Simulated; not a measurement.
**Run report: GdNiSi2, single-point calculation**

- system: GdNiSi2 (8 atoms in the cell)
- method: DFT, PBE, dispersion d4, plane waves, PAW, spin-polarised

The structure derives from a Materials Project entry. Figures and captions count atoms from 1; the log counts them from 0 in places.

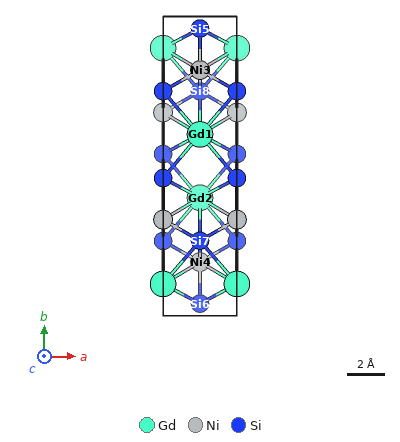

**Figure 1.** The structure as given in the input (ball-and-stick view of the cell 2 times as large as that of the calculation, set on its symmetry axes, along the c axis; atoms are numbered from 1 in the order of the input). An atom can appear more than once, as a periodic image.

Summary:

| quantity | value |
| --- | --- |
| outcome | converged |
| space group (tolerance 0.01 Å) | Cmcm (63) |
| electrons treated | 88 |
| free energy | −32897.2144 eV |
| Fermi energy | 13.542 eV |
| gap on the k-point mesh | none (metallic) |
| net moment of the cell | 14.00 μB |
| integrated absolute moment | 14.31 μB |
| pressure | −3.90 GPa |
| largest force (length of the vector) | 0.028 eV/Å |
| hardware | 8 threads of Arm Neoverse V1, 24 GiB of memory available, shared host |
| wall time | 33 s (CPU time 4.2 min) |
| peak memory | 1.5 GiB |

Settings chosen away from the usual ones: scf.initial_density.chi_scale set to 0.1; hamiltonian.dispersion set to d4.

Input:
```yaml
crystal:
  lattice:
    - [2.0246473678, -8.2028579573, 0.0]
    - [2.0246473678, 8.2028579573, 0.0]
    - [0.0, 0.0, 4.0026554544]
  atoms:
    - { symbol: Gd, position: [0.8940529402, 0.1059470598, 0.75], spin: 7.66 }
    - { symbol: Gd, position: [0.1059470598, 0.8940529402, 0.25], spin: 7.66 }
    - { symbol: Ni, position: [0.6790727405, 0.3209272595, 0.75] }
    - { symbol: Ni, position: [0.3209272595, 0.6790727405, 0.25] }
    - { symbol: Si, position: [0.5403103507, 0.4596896493, 0.75] }
    - { symbol: Si, position: [0.4596896493, 0.5403103507, 0.25] }
    - { symbol: Si, position: [0.2496493914, 0.7503506086, 0.75] }
    - { symbol: Si, position: [0.7503506086, 0.2496493914, 0.25] }
basis:
  ecutwfc: 420
kpoints:
  mp_grid: { grid: [8, 8, 8] }
hamiltonian:
  xc: pbe
  dispersion: d4
scf:
  occupations: { method: gaussian, width: 0.05 }
  lower_state_search: "off"
  initial_density: { chi_scale: 0.1 }
output:
  forces: true
  eigenvalues: true
  stress: true
magnetization:
  spin_polarized: true
```

Command:
```bash
dft run input.yaml --threads 8 --pin off --max-ram 14336MiB --backend cpu --events-out ev --progress --plain --runs-dir out
```

Output:
```
basis.fft_grid_basis auto: the FFT boxes are laid along the combinations [[1, 1, 0], [0, 1, 0], [0, 0, 1]] of the cell's own vectors, 4.049, 8.449 and 4.003 Å long. The dense box has 30×60×27 points. Along the cell's own vectors, as sized, it would have 60×60×27, 2.00 times as many. Of the 8 symmetry operations that the crystal satisfies within crystal.symmetry.tolerance (time reversal apart; of a slab, those that keep its plane) the dense box along the cell's own vectors carries 8, and the one as laid loses 4 of those. basis.fft_grid_basis: typed keeps the cell's own vectors: state it where this run's energies or levels are differenced outside the engine with another run's, or held beside a run that keeps those vectors.
Engine: dft, aarch64-unknown-linux-gnu
Pseudopotentials: kind: paw
Pseudopotential: Gd, paw, valence charge 18, recommended cutoff 420 eV (normal), Gd.paw
Pseudopotential: Ni, paw, valence charge 18, recommended cutoff 420 eV (normal), Ni.paw
Pseudopotential: Si, paw, valence charge 4, recommended cutoff 420 eV (normal), Si.paw
Functional definition: PBE
  parameter kappa = 0.804
  parameter beta = 0.06672455060314922
  exchange = pbe_x(kappa = kappa, mu = beta*pi^2/3)
  correlation = pbe_c(beta = beta)
Crystal: 8 atoms, lattice volume = 132.951 Å³
Basis set: ecut = 420 eV, 2613 PW (Γ), FFT grids on a1+a2, a2, a3, exchange–correlation on 60×120×54 points (8 copies of the dense FFT grid, shifted against one another)
Bands: 62, of which v1, the nominal top of the filled ones, is band 44 counted from 1 (43 counted from 0)
Symmetry: 8 space group operations
Space group: Cmcm (ITA 63), of the structure as read, at distance tolerance 5.1e-5 Å
Magnetic group: BNS 63.457 (UNI 555), of the structure as read, at distance tolerance 5.1e-5 Å
k-points: 105 of 512
Non-local potential: Gd, projectors of the file, l = 0: 3, l = 1: 2, l = 2: 2, l = 3: 3
Non-local potential: Ni, projectors of the file, l = 0: 3, l = 1: 2, l = 2: 3, l = 3: 1
Non-local potential: Si, projectors of the file, l = 0: 2, l = 1: 2, l = 2: 2
PAW form: soft (Blöchl's): semilocal exchange-correlation on the pseudo side does not see the compensation charge
PAW one-centre angular grid: Gd, 590 points (default); XC on 64 Gauss nodes
PAW one-centre angular grid: Ni, 590 points (default); XC on 64 Gauss nodes
PAW one-centre angular grid: Si, 110 points (default); XC on 64 Gauss nodes
Initial density: superposition of atomic densities (chi_scale 0.1, normalization cell, long waves kept (reshape's long-wave potential 0.17 eV rms))
Starting moments: Σ|m| = 15.32 μB on 2 of 8 sites
Initial wavefunctions: pseudopotential atomic-orbital guess
Functional: x = pbe(κ = 0.804, μ = 0.2195149727645171), c = pbe(β = 0.06672455060314922)
SCF iter   1: F=—  HF=-32893.354957 eV  |F-HF|=—  |Δ(HF+E_count)|=         —  Δρ=1.90e-1 (↑1.62e-1 ↓1.90e-1)  dr2=2.11e1  dr2_m=3.31e1  M=14.445 μB ∫|m|=14.880 μB  β_m=1.00  ethr=3.10e-3  ⟨swp⟩=6.5  Hψ=51214  notcnv=0  defer=8
preconditioner: auto → Kerker (q_TF=auto, 2.547 Å⁻¹)  [metal: Δε(μ)=0.003 eV  Ē_g=8.621 eV  σ=0.050 eV  W_gap=0.03  n_scr=44 (ndim 8)  ℏωp=26.6 eV  f_vac=0.000  D(μ)=3.93/eV (n_scr^D=32)]
spin=Collinear: Kerker preconditioning applied to the charge; magnetization (m = ρ↑ − ρ↓) channel mixes plain (no charge-response kernel on spin).
SCF iter   2: F=—  HF=-32887.489284 eV  |F-HF|=—  |Δ(HF+E_count)|=    5.87e0  Δρ=5.13e-2 (↑4.82e-2 ↓5.13e-2)  dr2=9.74e0  dr2_m=3.13e-1  M=14.048 μB ∫|m|=14.422 μB  β_m=0.30  ethr=3.10e-3  ⟨swp⟩=3.4  Hψ=28851  notcnv=0  defer=1373
SCF iter   3: F=—  HF=-32892.518342 eV  |F-HF|=—  |Δ(HF+E_count)|=    5.03e0  Δρ=1.71e-2 (↑1.17e-2 ↓1.71e-2)  dr2=2.27e0  dr2_m=9.00e-2  M=13.926 μB ∫|m|=14.310 μB  β_m=0.30  ethr=3.10e-3  ⟨swp⟩=3.1  Hψ=25866  notcnv=0  defer=1395
SCF iter   4: F=—  HF=-32894.993582 eV  |F-HF|=—  |Δ(HF+E_count)|=    2.48e0  Δρ=1.51e-2 (↑7.06e-3 ↓1.51e-2)  dr2=5.72e-1  dr2_m=1.03e-1  M=14.029 μB ∫|m|=14.404 μB  β_m=1.00  ethr=2.58e-3  ⟨swp⟩=3.1  Hψ=19819  notcnv=0  defer=1389
SCF iter   5: F=—  HF=-32895.827794 eV  |F-HF|=—  |Δ(HF+E_count)|=   8.34e-1  Δρ=3.50e-3 (↑3.50e-3 ↓2.68e-3)  dr2=6.58e-2  dr2_m=6.48e-4  M=13.986 μB ∫|m|=14.321 μB  β_m=0.30  ethr=6.50e-4  ⟨swp⟩=3.2  Hψ=22702  notcnv=0  defer=1351
SCF iter   6: F=—  HF=-32896.516635 eV  |F-HF|=—  |Δ(HF+E_count)|=   6.89e-1  Δρ=2.67e-3 (↑2.48e-3 ↓2.67e-3)  dr2=2.03e-2  dr2_m=1.27e-3  M=13.951 μB ∫|m|=14.283 μB  β_m=0.30  ethr=7.48e-5  ⟨swp⟩=2.5  Hψ=22447  notcnv=0  defer=1327
SCF iter   7: F=—  HF=-32896.880381 eV  |F-HF|=—  |Δ(HF+E_count)|=   3.64e-1  Δρ=5.00e-3 (↑4.03e-3 ↓5.00e-3)  dr2=9.70e-2  dr2_m=1.50e-3  M=13.944 μB ∫|m|=14.282 μB  β_m=0.30  ethr=2.31e-5  ⟨swp⟩=2.5  Hψ=23324  notcnv=0  defer=1327
SCF iter   8: F=—  HF=-32897.043378 eV  |F-HF|=—  |Δ(HF+E_count)|=   1.63e-1  Δρ=2.09e-3 (↑1.55e-3 ↓2.09e-3)  dr2=1.48e-2  dr2_m=6.25e-4  M=13.969 μB ∫|m|=14.298 μB  β_m=1.00  ethr=2.31e-5  ⟨swp⟩=2.0  Hψ=20858  notcnv=0  defer=1327
SCF iter   9: F=—  HF=-32897.127130 eV  |F-HF|=—  |Δ(HF+E_count)|=   8.38e-2  Δρ=9.30e-4 (↑8.91e-4 ↓9.30e-4)  dr2=3.09e-3  dr2_m=6.06e-5  M=13.982 μB ∫|m|=14.299 μB  β_m=1.00  ethr=1.68e-5  ⟨swp⟩=2.0  Hψ=20675  notcnv=0  defer=1327
SCF iter  10: F=—  HF=-32897.169929 eV  |F-HF|=—  |Δ(HF+E_count)|=   4.28e-2  Δρ=9.13e-4 (↑9.13e-4 ↓8.83e-4)  dr2=3.69e-3  dr2_m=7.54e-6  M=13.988 μB ∫|m|=14.302 μB  β_m=1.00  ethr=3.51e-6  ⟨swp⟩=2.0  Hψ=20679  notcnv=0  defer=1327
SCF iter  11: F=—  HF=-32897.191980 eV  |F-HF|=—  |Δ(HF+E_count)|=   2.21e-2  Δρ=2.94e-4 (↑2.94e-4 ↓2.31e-4)  dr2=3.68e-4  dr2_m=3.98e-6  M=13.989 μB ∫|m|=14.303 μB  β_m=0.30  ethr=3.51e-6  ⟨swp⟩=2.4  Hψ=20941  notcnv=0  defer=1327
Mixer restart at iter 11: flushing history
spin-set hold released at iteration 11 (site moments contracting): the magnetisation degrees of freedom join the quasi-Newton model from the next iteration; the mixer history was flushed
SCF iter  12: F=—  HF=-32897.203147 eV  |F-HF|=—  |Δ(HF+E_count)|=   1.12e-2  Δρ=1.95e-4 (↑1.95e-4 ↓1.86e-4)  dr2=1.39e-4  dr2_m=7.24e-6  M=13.990 μB ∫|m|=14.304 μB  β_m=0.65  ethr=4.18e-7  ⟨swp⟩=2.0  Hψ=18829  notcnv=0  defer=1327
SCF iter  13: F=—  HF=-32897.215438 eV  |F-HF|=—  |Δ(HF+E_count)|=   1.23e-2  Δρ=1.64e-3 (↑1.64e-3 ↓1.60e-3)  dr2=1.08e-2  dr2_m=2.56e-5  M=14.004 μB ∫|m|=14.314 μB  β_m=0.44  ethr=1.58e-7  ⟨swp⟩=3.2  Hψ=26598  notcnv=0  defer=1327
SCF iter  14: F=—  HF=-32897.214424 eV  |F-HF|=—  |Δ(HF+E_count)|=   1.01e-3  Δρ=1.62e-4 (↑1.12e-4 ↓1.62e-4)  dr2=8.00e-5  dr2_m=5.37e-6  M=13.996 μB ∫|m|=14.309 μB  β_m=0.59  ethr=1.58e-7  ⟨swp⟩=2.9  Hψ=24655  notcnv=0  defer=1326
SCF iter  15: F=—  HF=-32897.214408 eV  |F-HF|=—  |Δ(HF+E_count)|=   1.64e-5  Δρ=6.14e-5 (↑6.14e-5 ↓4.31e-5)  dr2=6.85e-6  dr2_m=2.05e-6  M=13.996 μB ∫|m|=14.309 μB  β_m=0.70  ethr=9.09e-8  ⟨swp⟩=2.5  Hψ=19199  notcnv=0  defer=1326
SCF iter  16: F=—  HF=-32897.214407 eV  |F-HF|=—  |Δ(HF+E_count)|=   1.18e-6  Δρ=6.21e-5 (↑5.11e-5 ↓6.21e-5)  dr2=1.41e-5  dr2_m=3.52e-7  M=13.996 μB ∫|m|=14.310 μB  β_m=0.70  ethr=7.78e-9  ⟨swp⟩=2.1  Hψ=18886  notcnv=0  defer=1326
SCF iter  17: F=—  HF=-32897.214403 eV  |F-HF|=—  |Δ(HF+E_count)|=   3.75e-6  Δρ=2.58e-5 (↑6.87e-6 ↓2.58e-5)  dr2=6.65e-7  dr2_m=2.45e-7  M=13.996 μB ∫|m|=14.309 μB  β_m=0.85  ethr=7.78e-9  ⟨swp⟩=2.0  Hψ=19244  notcnv=0  defer=1326
SCF iter  18: F=-32897.214403 eV  HF=-32897.214403 eV  |F-HF|=4.62e-8  |Δ(HF+E_count)|=   3.39e-7  Δρ=4.98e-6 (↑4.98e-6 ↓2.29e-6)  dr2=3.81e-8  dr2_m=7.78e-9  M=13.996 μB ∫|m|=14.309 μB  ethr=1.14e-10  ⟨swp⟩=11.3  Hψ=67989  notcnv=0
SCF 1 converged in 18 iterations: F = -32897.214403 eV  dr2 = 3.81e-8
  greatest PAW one-centre occupation: 1.000 electrons in one spin orbital (limit 2), on the Ni atom at site 3 (counted from 0), in its partial waves of l = 1
```

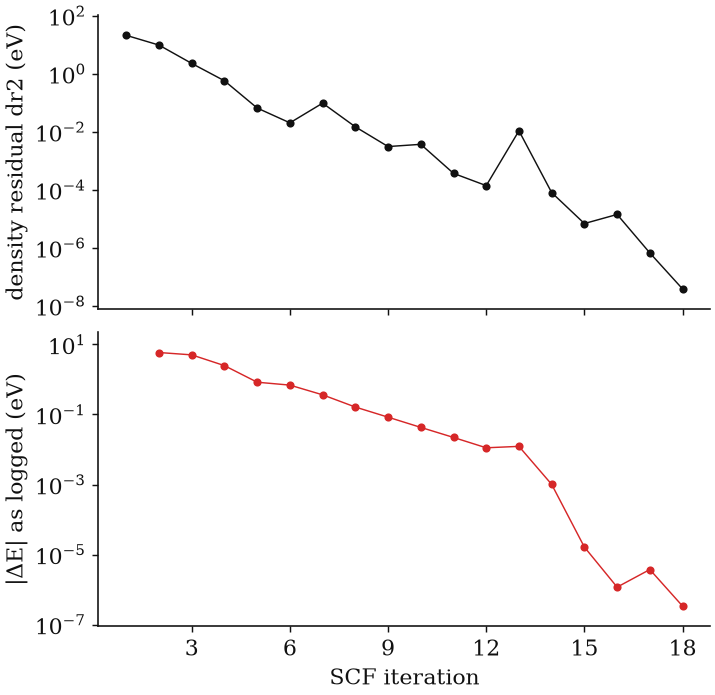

**Figure 2.** Convergence of the self-consistent field: density residual dr2 and size of the energy change against the SCF iteration. The residual falls unevenly and jumps up by a factor of two or more 3 times on the way down.

```
SCF converged after 18 iterations
Magnetization: 13.9958 μB (50.9979 up, 37.0021 down)
Absolute magnetization: 14.3136 μB (∫|ρ↑−ρ↓|, with the PAW one-centre terms)
Spin contamination: 0.1112 ħ² per cell (⟨S²⟩ above its minimum at these occupations)
Per-site moments (μB) at R_I (Å): [(6.95463032967174, 1.2555218612870453), (6.954630329671742, 1.2555218612870453), (0.012339664073560349, 0.9390547430095377), (0.012339664073560382, 0.9390547430095377), (-0.02261794986541821, 0.9390547430095377), (-0.022617949865418315, 0.9390547430095377), (-0.016616155745721818, 0.9561395774089043), (-0.01661615574572156, 0.9561395774089043)]
Free energy (F): -32897.214403 eV
Harris-Foulkes:  -32897.214403 eV  (|F-HF|=4.62e-8)
Internal energy: -32897.210004 eV  (E = F + TS)
E sigma→0 (E₀):  -32897.212204 eV
Entropy (-TS):   -0.004399 eV (-0.550 meV/atom)
Fermi energy:    13.541937 eV
--- Per-component energies (eV) ---
  E_band       = -627.635445
  E_kinetic    = 1547.305600
  E_local      = -14221.948591  (includes V_loc(G=0)·N_el)
  E_nonlocal   = 1943.063915
  E_hartree    = 6145.590326
  E_xc         = -865.829093
  E_vxc        = -923.705103  (∫ρ·V_xc dr)
  E_paw        = -18206.159780  (= ΣΔE_a)
  E_vpaw       = -1263.511429  (= ΣTr[D̂ρ^β])
  E_aug_tail   = 0.001104  (compensation charges beyond the density's cutoff)
  E_ewald      = -9235.872143
  E_disp       = -3.361343  (pairwise vdW)
  E_smearing   = -0.004399  (= −TS)
  E_closure    = -0.000000  (closes the sum)
  Σ components = -32897.214403   (vs F -32897.214403, Δ=0.00e0)
--- Forces (eV/Å), atoms counted from 1 ---
  atom   1  Gd    -0.00000000     0.01672402     0.00000000
  atom   2  Gd     0.00000000    -0.01672402    -0.00000000
  atom   3  Ni    -0.00000000    -0.01019843     0.00000000
  atom   4  Ni     0.00000000     0.01019843    -0.00000000
  atom   5  Si    -0.00000000    -0.02759456     0.00000000
  atom   6  Si     0.00000000     0.02759456    -0.00000000
  atom   7  Si    -0.00000000     0.00046927    -0.00000000
  atom   8  Si     0.00000000    -0.00046927     0.00000000
  max |Σ_I F_I| component: 3.47e-18 eV/Å
--- Stress (GPa, compression-positive) ---
       -3.941430       0.000000      -0.000000
        0.000000      -3.868475      -0.000000
       -0.000000      -0.000000      -3.893560
  P = ⅓ Tr σ = -3.9012 GPa (-39.012 kbar)
--- Band table (eV; the first three rows and the last of 210) ---
  k-point 0 ↑: bands = ["-90.0078", "-90.0078", "-50.4174", "-50.4167", "-50.4035", "-50.4031", "-50.4013", "-50.4009", "-31.1050", "-31.0995", "-8.7150", "-8.5751", "-8.5290", "-8.5111", "-8.4715", "-8.4429", "2.0862", "3.5369", "6.3957", "7.9100", "8.9383", "8.9729", "8.9787", "9.2541", "9.2826", "9.3064", "9.3283", "9.3384", "9.3403", "9.3427", "9.3458", "9.3501", "9.3792", "9.3857", "9.4782", "9.4838", "9.5050", "9.9943", "10.5745", "11.0033", "11.0094", "11.0619", "11.1310", "11.3735", "11.3791", "11.8541", "12.4655", "12.5395", "12.6162", "13.0608", "13.4030", "13.9579", "14.7964", "15.6121", "15.7192", "16.2509", "16.2963", "16.4412", "16.4439", "16.9597", "17.0305", "18.1268"]
  k-point 1 ↑: bands = ["-90.0078", "-90.0078", "-50.4173", "-50.4167", "-50.4035", "-50.4031", "-50.4014", "-50.4009", "-31.1040", "-31.0989", "-8.7068", "-8.5795", "-8.5259", "-8.5094", "-8.4932", "-8.4692", "2.2378", "3.6517", "6.5252", "7.4680", "8.7497", "8.9880", "9.1330", "9.2591", "9.2621", "9.3051", "9.3205", "9.3415", "9.3460", "9.3478", "9.3493", "9.3541", "9.3706", "9.3773", "9.4698", "9.4814", "9.5170", "10.0321", "10.5074", "10.6063", "10.8937", "11.0162", "11.0539", "11.3958", "11.5040", "11.9972", "12.0318", "12.3707", "13.2200", "13.2803", "13.6546", "14.1314", "14.8744", "15.1728", "15.2727", "15.5176", "15.9181", "17.0618", "17.1070", "17.3397", "17.3752", "18.0151"]
  k-point 2 ↑: bands = ["-90.0078", "-90.0078", "-50.4173", "-50.4168", "-50.4035", "-50.4031", "-50.4014", "-50.4011", "-31.1014", "-31.0975", "-8.6860", "-8.5993", "-8.5374", "-8.5306", "-8.5182", "-8.5055", "2.6794", "3.9955", "6.3868", "6.8776", "8.0833", "9.1122", "9.2254", "9.2600", "9.3003", "9.3096", "9.3299", "9.3446", "9.3569", "9.3573", "9.3584", "9.3640", "9.3645", "9.3665", "9.3936", "9.5690", "9.5919", "10.0766", "10.4349", "10.6184", "10.6490", "10.9210", "10.9352", "11.4156", "11.5505", "11.7384", "12.1458", "12.2560", "12.7866", "13.3754", "14.0836", "14.1284", "14.7577", "15.0273", "15.0482", "15.9121", "15.9633", "16.7094", "16.7828", "17.4550", "17.4866", "17.7310"]
  k-point 104 ↓: bands = ["-89.9860", "-89.9860", "-50.4184", "-50.4184", "-50.3710", "-50.3710", "-50.3694", "-50.3694", "-28.0376", "-28.0376", "-6.5191", "-6.5191", "-6.3844", "-6.3844", "-6.2684", "-6.2684", "4.3849", "4.3849", "5.3059", "5.3059", "9.5197", "9.5197", "9.9290", "9.9290", "10.0755", "10.0755", "10.9685", "10.9685", "11.2222", "11.2222", "11.2509", "11.2509", "12.1235", "12.1235", "12.3169", "12.3169", "13.9021", "13.9021", "14.2670", "14.2670", "14.4142", "14.4142", "14.5092", "14.5092", "14.5639", "14.5639", "14.5745", "14.5745", "14.6259", "14.6259", "14.8818", "14.8818", "15.3014", "15.3014", "16.2667", "16.2667", "17.6725", "17.6725", "17.9327", "17.9327", "18.4892", "18.4892"]
```

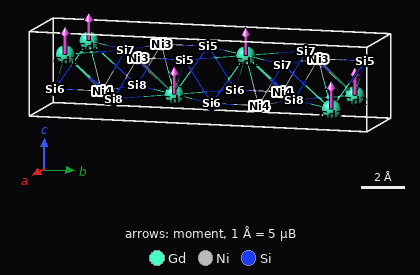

**Figure 3.** Magnetic moments of the sites as pink arrows (ball-and-stick view of the cell 2 times as large as that of the calculation, set on its symmetry axes, seen slightly off an axis; atoms are numbered from 1 in the order of the input); small moments hardly show. The run is collinear, so the axis drawn is arbitrary. Site moments: Gd1, Gd2 (6.95 μB). They are counted near the atoms and needn't add up to the moment of the cell.

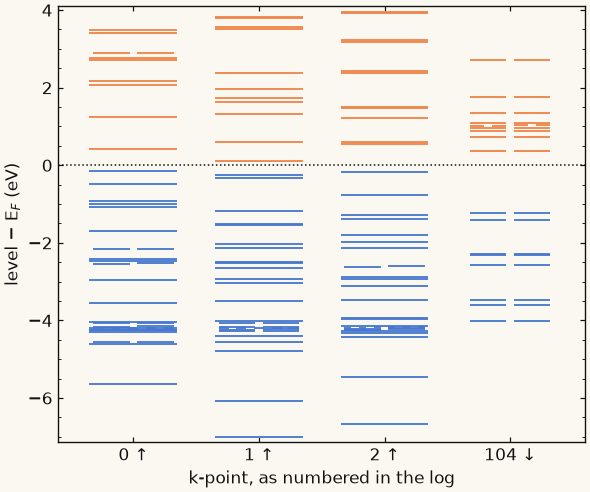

**Figure 4.** Kohn–Sham levels near the Fermi level (dotted) at the few k-points that the log prints; levels within 0.02 eV of each other stand side by side. The system is metallic on the full mesh.
